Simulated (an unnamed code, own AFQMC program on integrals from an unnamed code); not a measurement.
# TiB+ (singlet): quantum Monte Carlo beside coupled cluster, def2-SVP

How near does AFQMC come to the top of the ladder for TiB+ (singlet)?

Computed with the unnamed code, Gaussian basis, and an in-house AFQMC program on its integrals; all values are calculated. Level: def2-SVP, frozen cores.

Plan: Full CI; CCSD(T) on RHF; PBE (unrestricted); Full CI; CCSDT(Q) on RHF; CCSDTQ on RHF; r2SCAN (unrestricted); CCSD(T) on RHF; PBE0 (unrestricted); B3LYP (unrestricted); wB97M-V (unrestricted); B2PLYP (unrestricted); Phaseless AFQMC, CISD trial on RHF; Free-projection AFQMC, CISD trial on RHF; Phaseless AFQMC, first-order trial on RHF; UHF; CCSD(T) on UHF; Full CI; CCSDT(Q) on UHF; CCSDTQ on UHF; Phaseless AFQMC, CISD trial on UHF; Free-projection AFQMC, CISD trial on UHF; Phaseless AFQMC, first-order trial on UHF.

12 further runs of the same task are left out: 4 for a known fault of the program, 8 that didn't finish. Runs told in other sessions of the task aren't counted.

## (1) The system

The geometry is a PBE0/def2-TZVP stationary point (not a proven minimum) of the parent state, kept for this charge and spin.

2 atoms, charge 1, spin multiplicity 1.

Atoms are counted from 1 here; the program's logs count them from 0.

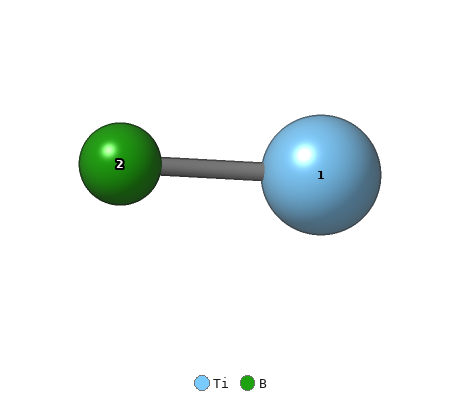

The structure; titanium blue, boron green; atoms are numbered from 1 in the order of the file.

## (2) Full CI

Contents of in.yaml:

```yaml
crystal:
  periodic: [false, false, false]
  atoms:
    - {symbol: Ti, position_ang: [0.000000, 0.000000, 0.000000]}
    - {symbol: B, position_ang: [0.000000, 0.000000, 2.157871]}
basis:
  gaussian: {orbitals: def2-SVP}
total_charge: 1
correlation: {method: fci, electrons: outside_noble_gas}
```

On the command line:

```
dft run in.yaml --threads 1 --pin off --events-out ev --progress --plain --max-ram 24576MiB --backend cuda --devices 0, --max-vram 18GiB
```

The log of the run, cut to the lines that bear on the results:

```text
Functional definition: HF
  name "HF"
  cite "Fock, Z. Phys. 61, 126 (1930) doi:10.1007/BF01340294"
  parent pbe
[...]
859 factors; integrals over basis functions are off by at most 1.2e-7 eV
[...]
mean field -23741.00012100 eV, -872.4656622189 hartree, gradient 2.8e-6 eV, S^2 0.000000; 29 other end points of the search recorded, 0 dependent functions left out; unrestricted orbitals would lower it
[...]
determinant -23740.84592655 eV, -872.4599956774 hartree, with singles and doubles -23746.04300061 eV, -872.6509846264 hartree
determinant -23740.83312962 eV, -872.4595253990 hartree, with singles and doubles -23744.52086634 eV, -872.5950472238 hartree
determinant -23740.80939664 eV, -872.4586532279 hartree, with singles and doubles -23744.84324042 eV, -872.6068942528 hartree
determinant -23740.32473421 eV, -872.4408422121 hartree, with singles and doubles -23744.20359921 eV, -872.5833878719 hartree
determinant -23740.84592655 eV, -872.4599956774 hartree, with singles and doubles -23746.23210306 eV, -872.6579340132 hartree
unrestricted determinant -23743.47808765 eV, -872.5567258138 hartree, S^2 2.0298
10 core orbitals not correlated: weight in the atoms' cores, before any rotation towards them, 0.999 or more for the frozen orbitals, at most 0.000 for the correlated occupied ones
reference -23740.84592655 eV, -872.4599956774 hartree; 3, 3 occupied and 32, 32 virtual orbitals, 859 factors
state -23747.12365309 eV, -872.6906978724 hartree
Total energy: -23747.12365309 eV, -872.6906978724 hartree
```

Wall time 27 s (1 × NVIDIA H100 80GB HBM3 with 1 thread of AMD EPYC 7R13 (Zen 3), shared host); peak host memory 1.6 GiB.

From the report: 10,710,353 determinants, symmetry A1.

## (3) CCSD(T) on RHF

in.yaml: that of step 2 with these lines changed.

```diff
@@ -8,2 +8,3 @@
 total_charge: 1
-correlation: {method: fci, electrons: outside_noble_gas}
+magnetization: {spin_polarized: false}
+correlation: {method: ccsd_t, electrons: outside_noble_gas, hamiltonian_folder: ham}
```

Launched as before.

The log of the run, cut to the lines that bear on the results:

```text
Functional definition: HF
  name "HF"
  cite "Fock, Z. Phys. 61, 126 (1930) doi:10.1007/BF01340294"
  parent pbe
[...]
494 factors; integrals over basis functions are off by at most 1.3e-3 eV
[...]
mean field -23741.00011667 eV, -872.4656620599 hartree, gradient 2.2e-6 eV, S^2 0.000000; 33 other end points of the search recorded, 0 dependent functions left out; unrestricted orbitals would lower it
[...]
reference -23740.00940677 eV, -872.4292541425 hartree; 3, 3 occupied and 32, 32 virtual orbitals, 494 factors
second order -5.39191181 eV of doubles, -0.00000000 eV of singles
cycle   1  -6.06498917 eV  change    1.1e-6 eV  update   4.1e-6
[...]
cycle   4  -6.06497373 eV  change    4.3e-6 eV  update   1.9e-6
perturbative correction -0.79281704 eV, -0.0291354887 hartree
Total energy: -23746.86719754 eV, -872.6812733049 hartree
```

It took 17 s on 1 × NVIDIA H100 80GB HBM3 with 1 thread of AMD EPYC 7R13 (Zen 3), shared host; peak host memory 1.6 GiB.

From the report: correlation -6.8578 eV; T1 0.089; largest double amplitude 0.27.

This run also writes the integrals to the folder ham.

## (4) PBE (unrestricted)

in.yaml: that of step 3 with these lines changed.

```diff
@@ -8,3 +8,4 @@
 total_charge: 1
-magnetization: {spin_polarized: false}
-correlation: {method: ccsd_t, electrons: outside_noble_gas, hamiltonian_folder: ham}
+magnetization: {spin_polarized: true, initial_magnetization: 0}
+hamiltonian: {xc: {name: PBE}}
+output: {orbitals: {seedname: orbitals}}
```

On the command line:

```
dft run in.yaml --threads 1 --pin off --events-out ev --progress --plain --max-ram 8192MiB --backend cpu
```

The log of the run, cut to the lines that bear on the results:

```text
Functional definition: PBE
  name "PBE"
  cite "Perdew, Burke & Ernzerhof, Phys. Rev. Lett. 77, 3865 (1996) doi:10.1103/PhysRevLett.77.3865"
  parent pbe
[...]
534 factors; their error is unknown
[...]
mean field -23767.17110282 eV, -873.4274280615 hartree, gradient 6.1e-6 eV, S^2 1.868418; 33 other end points of the search recorded, 0 dependent functions left out
reference -23767.17115860 eV, -873.4274301114 hartree; 13, 13 occupied and 32, 32 virtual orbitals, 534 factors
Total energy: -23767.17115860 eV, -873.4274301114 hartree
```

It took 33 s on 1 thread of AMD EPYC 7R13 (Zen 3), shared host; peak memory 1.6 GiB.

From the report: ⟨S²⟩ of the determinant 1.868 (pure singlet: 0.00). The determinant of PBE (⟨S²⟩ 1.87) is far from a pure spin state, so its energy mixes those of several spin states; that is harmless only where they are near-degenerate.

## (5) Full CI

Contents of in.yaml:

```yaml
hamiltonian:
  integrals:
    folder: ../ham
correlation: {method: fci}
```

On the command line:

```
dft run in.yaml --threads 1 --pin off --events-out ev --progress --plain --max-ram 24576MiB --backend cuda --devices 0, --max-vram 18GiB
```

The log of the run:

```text
Functional definition: HF
  name "HF"
  cite "Fock, Z. Phys. 61, 126 (1930) doi:10.1007/BF01340294"
  parent pbe
  exchange = exact_x
  correlation = 0
reference -23740.00940677 eV, -872.4292541425 hartree; 3, 3 occupied and 32, 32 virtual orbitals, 494 factors
state -23747.07940426 eV, -872.6890717578 hartree
Total energy: -23747.07940426 eV, -872.6890717578 hartree
```

Run time: 16 s. Hardware: 1 × NVIDIA H100 80GB HBM3 with 1 thread of AMD EPYC 7R13 (Zen 3), shared host; peak host memory 1.6 GiB.

From the report: 10,710,353 determinants.

## (6) CCSDT(Q) on RHF

Contents of in.yaml:

```yaml
crystal:
  periodic: [false, false, false]
  atoms:
    - {symbol: Ti, position_ang: [0.000000, 0.000000, 0.000000]}
    - {symbol: B, position_ang: [0.000000, 0.000000, 2.157871]}
basis:
  gaussian: {orbitals: def2-SVP}
total_charge: 1
magnetization: {spin_polarized: false}
correlation: {method: ccsdt_q, electrons: outside_noble_gas}
```

The command is unchanged.

The log of the run, cut to the lines that bear on the results:

```text
Functional definition: HF
  name "HF"
  cite "Fock, Z. Phys. 61, 126 (1930) doi:10.1007/BF01340294"
  parent pbe
[...]
859 factors; integrals over basis functions are off by at most 1.2e-7 eV
[...]
mean field -23741.00012100 eV, -872.4656622189 hartree, gradient 2.8e-6 eV, S^2 0.000000; 36 other end points of the search recorded, 0 dependent functions left out; unrestricted orbitals would lower it
[...]
reference -23740.00940886 eV, -872.4292542193 hartree; 3, 3 occupied and 32, 32 virtual orbitals, 859 factors
second order -5.39195385 eV of doubles, -0.00000000 eV of singles
cycle   1  -4.78814282 eV  change    6.0e-1 eV  update   2.7e-1
[...]
cycle   6  -6.92715265 eV  change    3.5e-7 eV  update   1.8e-7
perturbative correction -0.12139502 eV, -0.0044611848 hartree
Total energy: -23747.05795654 eV, -872.6882835687 hartree
```

Wall time 23 s (1 × NVIDIA H100 80GB HBM3 with 1 thread of AMD EPYC 7R13 (Zen 3), shared host); peak host memory 1.6 GiB.

From the report: correlation -7.0485 eV; T1 0.108; largest double amplitude 0.36.

## (7) CCSDTQ on RHF

in.yaml: that of step 6 with these lines changed.

```diff
@@ -9,2 +9,2 @@
 magnetization: {spin_polarized: false}
-correlation: {method: ccsdt_q, electrons: outside_noble_gas}
+correlation: {method: ccsdtq, electrons: outside_noble_gas}
```

Same command.

The log of the run, cut to the lines that bear on the results:

```text
Functional definition: HF
  name "HF"
  cite "Fock, Z. Phys. 61, 126 (1930) doi:10.1007/BF01340294"
  parent pbe
[...]
859 factors; integrals over basis functions are off by at most 1.2e-7 eV
[...]
mean field -23741.00012100 eV, -872.4656622189 hartree, gradient 2.8e-6 eV, S^2 0.000000; 36 other end points of the search recorded, 0 dependent functions left out; unrestricted orbitals would lower it
[...]
reference -23740.00940886 eV, -872.4292542193 hartree; 3, 3 occupied and 32, 32 virtual orbitals, 859 factors
second order -5.39195385 eV of doubles, -0.00000000 eV of singles
cycle   1  -4.78814282 eV  change    6.0e-1 eV  update   2.7e-1
[...]
cycle  55  -7.01725547 eV  change    5.5e-8 eV  update   3.8e-7
WARN: the results are in doubt because among natural orbitals the method converges to other amplitudes
Total energy: -23747.02666433 eV, -872.6871336014 hartree
In doubt: among natural orbitals the method converges to other amplitudes
```

Wall time 36 s (1 × NVIDIA H100 80GB HBM3 with 1 thread of AMD EPYC 7R13 (Zen 3), shared host); peak host memory 1.6 GiB.

From the report: correlation -7.0173 eV; T1 0.103; largest double amplitude 0.54. Mind the lines of doubt at the end of the log.

## (8) r2SCAN (unrestricted)

in.yaml: that of step 7 with these lines changed.

```diff
@@ -8,3 +8,3 @@
 total_charge: 1
-magnetization: {spin_polarized: false}
-correlation: {method: ccsdtq, electrons: outside_noble_gas}
+magnetization: {spin_polarized: true, initial_magnetization: 0}
+hamiltonian: {xc: {name: r2SCAN}}
```

On the command line:

```
dft run in.yaml --threads 1 --pin off --events-out ev --progress --plain --max-ram 8192MiB --backend cpu
```

The log of the run, cut to the lines that bear on the results:

```text
Functional definition: r2SCAN
  name "r2SCAN"
  cite "Furness, Kaplan, Ning, Perdew & Sun, J. Phys. Chem. Lett. 11, 8208 (2020) doi:10.1021/acs.jpclett.0c02405"
  cite "Furness, Kaplan, Ning, Perdew & Sun, J. Phys. Chem. Lett. 11, 9248 (2020) doi:10.1021/acs.jpclett.0c03077"
  parent r2scan
[...]
534 factors; their error is unknown
[...]
mean field -23773.19493486 eV, -873.6487998057 hartree, gradient 1.6e-6 eV, S^2 1.990879; 24 other end points of the search recorded, 0 dependent functions left out
reference -23773.19496572 eV, -873.6488009400 hartree; 13, 13 occupied and 32, 32 virtual orbitals, 534 factors
Total energy: -23773.19496572 eV, -873.6488009400 hartree
```

It took 73 s on 1 thread of AMD EPYC 7R13 (Zen 3), shared host; peak memory 1.6 GiB.

From the report: ⟨S²⟩ of the determinant 1.991 (pure singlet: 0.00). The determinant of r2SCAN (⟨S²⟩ 1.99) is far from a pure spin state, so its energy mixes those of several spin states; that is harmless only where they are near-degenerate.

## (9) CCSD(T) on RHF

Contents of in.yaml:

```yaml
crystal:
  periodic: [false, false, false]
  atoms:
    - {symbol: Ti, position_ang: [0.000000, 0.000000, 0.000000]}
    - {symbol: B, position_ang: [0.000000, 0.000000, 2.157871]}
basis:
  gaussian: {orbitals: def2-TZVPP}
total_charge: 1
magnetization: {spin_polarized: false}
correlation: {method: ccsd_t, electrons: outside_noble_gas}
```

On the command line:

```
dft run in.yaml --threads 1 --pin off --events-out ev --progress --plain --max-ram 24576MiB --backend cuda --devices 0, --max-vram 18GiB
```

The log of the run, cut to the lines that bear on the results:

```text
Functional definition: HF
  name "HF"
  cite "Fock, Z. Phys. 61, 126 (1930) doi:10.1007/BF01340294"
  parent pbe
[...]
635 factors; integrals over basis functions are off by at most 1.1e-3 eV
[...]
mean field -23744.87981169 eV, -872.6082382220 hartree, gradient 5.3e-6 eV, S^2 0.000000; 31 other end points of the search recorded, 0 dependent functions left out; unrestricted orbitals would lower it
[...]
second order -6.30329086 eV of doubles, -0.00000000 eV of singles
cycle   1  -6.27477231 eV  change   -5.5e-6 eV  update   9.2e-6
cycle   2  -6.27477017 eV  change    2.1e-6 eV  update   2.8e-6
perturbative correction -0.73297607 eV, -0.0269363737 hartree
WARN: the results are in doubt because among natural orbitals full CI differs from the method by -0.110 eV
Total energy: -23751.22250771 eV, -872.8413280017 hartree
In doubt: among natural orbitals full CI differs from the method by -0.110 eV
```

Run time: 22 s. Hardware: 1 × NVIDIA H100 80GB HBM3 with 1 thread of AMD EPYC 7R13 (Zen 3), shared host; peak host memory 1.6 GiB.

From the report: correlation -7.0077 eV; T1 0.069; largest double amplitude 0.16. The program marks this result as in doubt; its last lines say why.

## (10) PBE0 (unrestricted)

Contents of in.yaml:

```yaml
crystal:
  periodic: [false, false, false]
  atoms:
    - {symbol: Ti, position_ang: [0.000000, 0.000000, 0.000000]}
    - {symbol: B, position_ang: [0.000000, 0.000000, 2.157871]}
basis:
  gaussian: {orbitals: def2-SVP}
total_charge: 1
magnetization: {spin_polarized: true, initial_magnetization: 0}
hamiltonian: {xc: {name: PBE0}}
output: {orbitals: {seedname: orbitals}}
```

On the command line:

```
dft run in.yaml --threads 1 --pin off --events-out ev --progress --plain --max-ram 8192MiB --backend cpu
```

The log of the run, cut to the lines that bear on the results:

```text
Functional definition: PBE0
  name "PBE0"
  cite "Adamo & Barone, J. Chem. Phys. 110, 6158 (1999) doi:10.1063/1.478522"
  cite "Perdew, Burke & Ernzerhof, Phys. Rev. Lett. 77, 3865 (1996) doi:10.1103/PhysRevLett.77.3865"
  parent pbe
[...]
494 factors; integrals over basis functions are off by at most 1.3e-3 eV
[...]
mean field -23767.89839001 eV, -873.4541553726 hartree, gradient 4.0e-6 eV, S^2 1.999427; 22 other end points of the search recorded, 0 dependent functions left out
reference -23767.89843533 eV, -873.4541570382 hartree; 13, 13 occupied and 32, 32 virtual orbitals, 494 factors
Total energy: -23767.89843533 eV, -873.4541570382 hartree
```

Run time: 30 s. Hardware: 1 thread of AMD EPYC 7R13 (Zen 3), shared host; peak memory 1.6 GiB.

From the report: ⟨S²⟩ of the determinant 1.999 (pure singlet: 0.00). The determinant of PBE0 (⟨S²⟩ 2.00) is far from a pure spin state, so its energy mixes those of several spin states; that is harmless only where they are near-degenerate.

## (11) B3LYP (unrestricted)

in.yaml: that of step 10 with these lines changed.

```diff
@@ -9,3 +9,2 @@
 magnetization: {spin_polarized: true, initial_magnetization: 0}
-hamiltonian: {xc: {name: PBE0}}
-output: {orbitals: {seedname: orbitals}}
+hamiltonian: {xc: {name: B3LYP}}
```

The command is unchanged.

The log of the run, cut to the lines that bear on the results:

```text
Functional definition: B3LYP
  name "B3LYP"
  cite "Stephens, Devlin, Chabalowski & Frisch, J. Phys. Chem. 98, 11623 (1994) doi:10.1021/j100096a001"
  cite "Becke, Phys. Rev. A 38, 3098 (1988) doi:10.1103/PhysRevA.38.3098"
  cite "Lee, Yang & Parr, Phys. Rev. B 37, 785 (1988) doi:10.1103/PhysRevB.37.785"
  cite "Vosko, Wilk & Nusair, Can. J. Phys. 58, 1200 (1980) doi:10.1139/p80-159"
[...]
494 factors; integrals over basis functions are off by at most 1.3e-3 eV
[...]
mean field -23774.84549990 eV, -873.7094569523 hartree, gradient 3.5e-6 eV, S^2 1.997549; 22 other end points of the search recorded, 0 dependent functions left out
reference -23774.84574075 eV, -873.7094658034 hartree; 13, 13 occupied and 32, 32 virtual orbitals, 494 factors
Total energy: -23774.84574075 eV, -873.7094658034 hartree
```

It took 34 s on 1 thread of AMD EPYC 7R13 (Zen 3), shared host; peak memory 1.6 GiB.

From the report: ⟨S²⟩ of the determinant 1.998 (pure singlet: 0.00). The determinant of B3LYP (⟨S²⟩ 2.00) is far from a pure spin state, so its energy mixes those of several spin states; that is harmless only where they are near-degenerate.

(Part 1 of 3 ends here.)
